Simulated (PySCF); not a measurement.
## Pt: 7 runs along one coordinate

System: Pt (Fm-3m, 1 atom in the cell).
Method: Kohn-Sham DFT of a periodic cell in Gaussian orbitals, revPBE, DZVP-MOLOPT-SR/GTH-PBE, no spin polarisation (PySCF 2.14.0).

The 7 runs differ only in the geometry, by an even scaling of the cell at fixed fractional positions. The structure derives from an entry of the Crystallography Open Database.

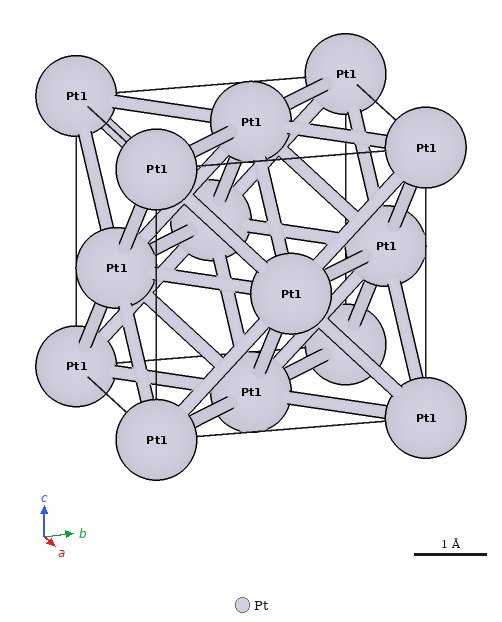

Figure 1. The structure of run 4 (ball-and-stick view of the cell 4 times as large as that of the calculation, set on its symmetry axes, seen slightly off an axis; atoms are numbered from 1 in the order of the input). An atom can appear more than once, as a periodic image.

## Input of run 4
```python
import json
import numpy as np
from pyscf.pbc import gto, scf, dft, df
from pyscf.pbc.tools import pyscf_ase
from ase.io import read

atoms = read('Pt.xyz')
cell = pyscf_ase.cell_from_ase(atoms)
cell.basis = 'DZVP-MOLOPT-SR-GTH-q18'
cell.pseudo = 'GTH-PBE-q18'
cell.ke_cutoff = 108  # hartree
cell.exp_to_discard = 0.02
cell.precision = 1e-08
cell.max_memory = 5880  # MB
cell.verbose = 4
cell.build()

res = {}
kpts = cell.make_kpts([5, 5, 5])
mf = dft.KRKS(cell, kpts, xc='GGA_X_PBE_R,GGA_C_PBE')
mf = mf.multigrid_numint()
mf = mf.smearing(sigma=0.00183747, method='fermi')  # hartree
mf.conv_tol = 1e-07
mf.max_cycle = 60

atoms.calc = pyscf_ase.PySCF(method=mf)
print('ASE energy = %.8f eV' % atoms.get_potential_energy())
mf = atoms.calc.method_scan
res.update(converged=bool(mf.converged), e_tot=mf.e_tot, nelec=cell.nelectron, nao=cell.nao, mesh=list(map(int, cell.mesh)), a=cell.lattice_vectors().tolist(), coords=cell.atom_coords().tolist(),
           mo_energy=[np.real(x).tolist() for x in mf.mo_energy], mo_occ=[np.real(x).tolist() for x in mf.mo_occ])
res.update(e_free=mf.e_free, e_zero=mf.e_zero)
res.update(kpts=cell.get_scaled_kpts(kpts).tolist())
res['parts'] = {k: float(np.real(v)) for k, v in mf.scf_summary.items() if np.isscalar(v)}
json.dump(res, open('results.json', 'w'))
if not mf.converged:
    raise SystemExit('SCF not converged')

print('levels (eV)')
for i, kp in enumerate(res['kpts'][:40]):
    print('k %7.4f %7.4f %7.4f  ' % tuple(kp), ' '.join('%.3f' % (x * 27.211386) for x in res['mo_energy'][i][:14]))

# Mulliken populations
dm, s = np.asarray(mf.make_rdm1()), np.asarray(mf.get_ovlp())
sites = cell.aoslice_by_atom()[:, 2:]
tot = np.einsum('kij,kji->i', dm, s).real / len(kpts)
res['mulliken'] = [cell.atom_charge(i) - tot[a0:a1].sum() for i, (a0, a1) in enumerate(sites)]
print('Mulliken charges', np.round(res['mulliken'], 5))
res['done'] = True
json.dump(res, open('results.json', 'w'))
```

## File Pt.xyz of run 4
```
1
Lattice="0.0000000000 1.9609000000 1.9609000000 1.9609000000 0.0000000000 1.9609000000 1.9609000000 1.9609000000 0.0000000000" Properties=species:S:1:pos:R:3 pbc="T T T"
Pt     0.0000000000      0.0000000000      0.0000000000
```

Command:
```bash
OMP_NUM_THREADS=4 python -u run.py > log
```

Lattice vectors (Å) and fractional positions of run 4:
```
   0.000000    1.960900    1.960900
   1.960900    0.000000    1.960900
   1.960900    1.960900    0.000000
Pt  0.000000  0.000000  0.000000
```

Run 2 has the same physical settings and fractional positions; its lattice vectors (Å) are:
```
   0.000000    1.934398    1.934398
   1.934398    0.000000    1.934398
   1.934398    1.934398    0.000000
```

## Results, with one run withheld

```csv
run,volume per atom (Å³),"free energy per atom, from the lowest run given (meV)"
1,14.175,224.01
2,14.477,?
3,14.778,96.78
4,15.080,55.21
5,15.381,26.15
6,15.683,8.18
7,15.985,0.00
```

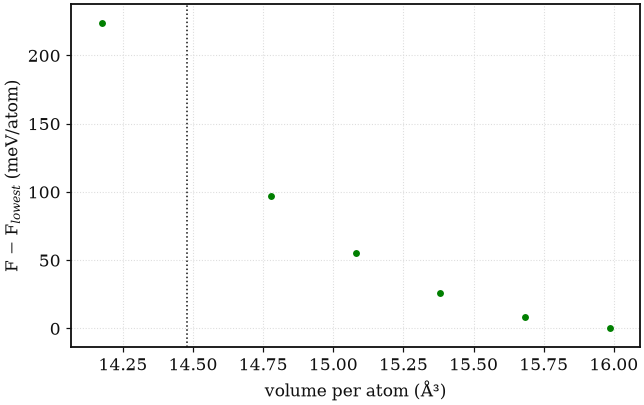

Figure 2. Free energy per atom of the runs given; the dotted line marks run 2.

Fit the runs given and predict run 2.

A cubic polynomial in V^(−2/3) (the Birch–Murnaghan form), fitted to the 6 runs given, misses them by at most 0.03 meV per atom. With x = V^(−2/3) − 0.16325 Å⁻², it reads F = 46.242 + 14669 x + 1.1767e+06 x² + 5.0204e+06 x³ (meV per atom). At run 2 it gives 152.34 meV per atom, and the run itself gives 152.45. The fit has no minimum inside this range.

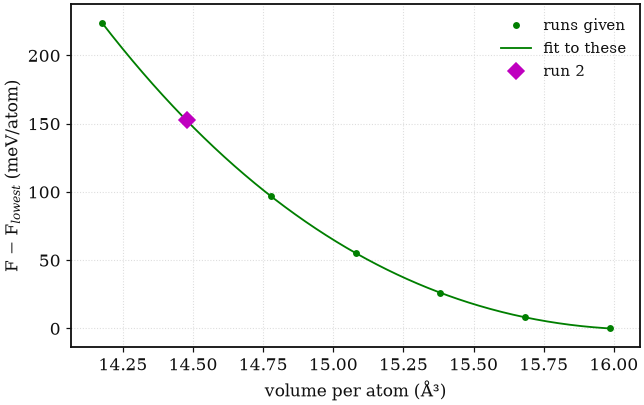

Figure 3. The fit and the withheld run.

## Output, shortened to warnings, some set-up lines, iterations and results (run 2)
```
[...]
cycle= 1 E= -120.125513572443  delta_E= -2.46  |g|= 3.92  |ddm|= 48.7
cycle= 2 E= -120.105624290472  delta_E= 0.0199  |g|= 4.23  |ddm|= 36.4
cycle= 3 E= -120.193145839143  delta_E= -0.0875  |g|= 0.161  |ddm|= 24.4
cycle= 4 E= -120.193304310404  delta_E= -0.000158  |g|= 0.0139  |ddm|= 0.719
cycle= 5 E= -120.193305314821  delta_E= -1e-06  |g|= 0.000294  |ddm|= 0.0599
cycle= 6 E= -120.193305271587  delta_E= 4.32e-08  |g|= 9.66e-06  |ddm|= 0.0017
    sigma = 0.00183747  Optimized mu = 0.917526115271  entropy = 0.571334415139
nelec by numeric integration = 18.000000000000007
    Total E(T) = -120.193305276212  Free energy = -120.194355086059  E0 = -120.193830181136
Extra cycle  E= -120.193305276212  delta_E= -4.63e-09  |g|= 9.99e-06  |ddm|= 0.000276
converged SCF energy = -120.193305276212
ASE energy = -3270.62642689 eV
levels (eV)
k  0.0000  0.0000  0.0000   -73.317 -27.979 -27.979 -27.979 14.354 20.981 20.981 20.981 23.296 23.296 43.899 48.022 48.022 48.022
k -0.0000 -0.0000  0.2000   -73.305 -28.165 -28.005 -28.005 15.847 20.519 21.385 21.385 23.239 23.239 41.693 46.904 49.398 49.398
k -0.0000 -0.0000  0.4000   -73.285 -28.459 -28.048 -28.048 17.254 21.016 21.016 22.809 24.710 24.710 33.486 46.959 46.959 48.228
k -0.0000 -0.0000  0.6000   -73.285 -28.459 -28.048 -28.048 17.254 21.016 21.016 22.809 24.710 24.710 33.486 46.959 46.959 48.228
k -0.0000 -0.0000  0.8000   -73.305 -28.165 -28.005 -28.005 15.847 20.519 21.385 21.385 23.239 23.239 41.693 46.904 49.398 49.398
k  0.0000  0.2000  0.0000   -73.305 -28.165 -28.005 -28.005 15.847 20.519 21.385 21.385 23.239 23.239 41.693 46.904 49.398 49.398
k -0.0000  0.2000  0.2000   -73.301 -28.158 -28.048 -28.048 16.367 19.746 22.024 22.134 22.134 23.853 44.644 45.037 45.037 46.304
k -0.0000  0.2000  0.4000   -73.284 -28.372 -28.117 -28.096 18.078 19.655 20.901 22.343 24.969 25.278 36.459 42.730 42.762 47.599
k -0.0000  0.2000  0.6000   -73.277 -28.440 -28.188 -28.083 18.400 20.094 21.497 21.925 24.602 28.627 31.764 40.158 44.600 46.491
k -0.0000  0.2000  0.8000   -73.290 -28.303 -28.130 -28.027 17.823 19.949 20.998 22.240 22.476 25.479 38.889 40.967 47.250 50.191
k  0.0000  0.4000  0.0000   -73.285 -28.459 -28.048 -28.048 17.254 21.016 21.016 22.809 24.710 24.710 33.486 46.959 46.959 48.228
k -0.0000  0.4000  0.2000   -73.284 -28.372 -28.117 -28.096 18.078 19.655 20.901 22.343 24.969 25.278 36.459 42.730 42.762 47.599
k -0.0000  0.4000  0.4000   -73.274 -28.434 -28.159 -28.159 17.669 18.182 24.544 24.866 24.883 24.883 37.769 38.615 38.615 48.915
k -0.0000  0.4000  0.6000   -73.269 -28.424 -28.256 -28.151 18.078 18.750 22.585 24.024 25.120 30.691 32.103 35.891 39.511 48.273
k -0.0000  0.4000  0.8000   -73.277 -28.440 -28.188 -28.083 18.400 20.094 21.497 21.925 24.602 28.627 31.764 40.158 44.600 46.491
k  0.0000  0.6000  0.0000   -73.285 -28.459 -28.048 -28.048 17.254 21.016 21.016 22.809 24.710 24.710 33.486 46.959 46.959 48.228
k  0.0000  0.6000  0.2000   -73.277 -28.440 -28.188 -28.083 18.400 20.094 21.497 21.925 24.602 28.627 31.764 40.158 44.600 46.491
[...]
```

Notes: Points of doubt noted for this run: coarse mesh. Spin–orbit coupling is left out, which matters for Pt. The k-point mesh is coarse for a cell of this size, so the results may not be converged.

Timing: 7 timed runs behind this took 22 to 24 s of wall time each (median 24 s), on 4 threads of AMD EPYC 9R45 (Zen 5). The hosts were shared, so the times are rough.
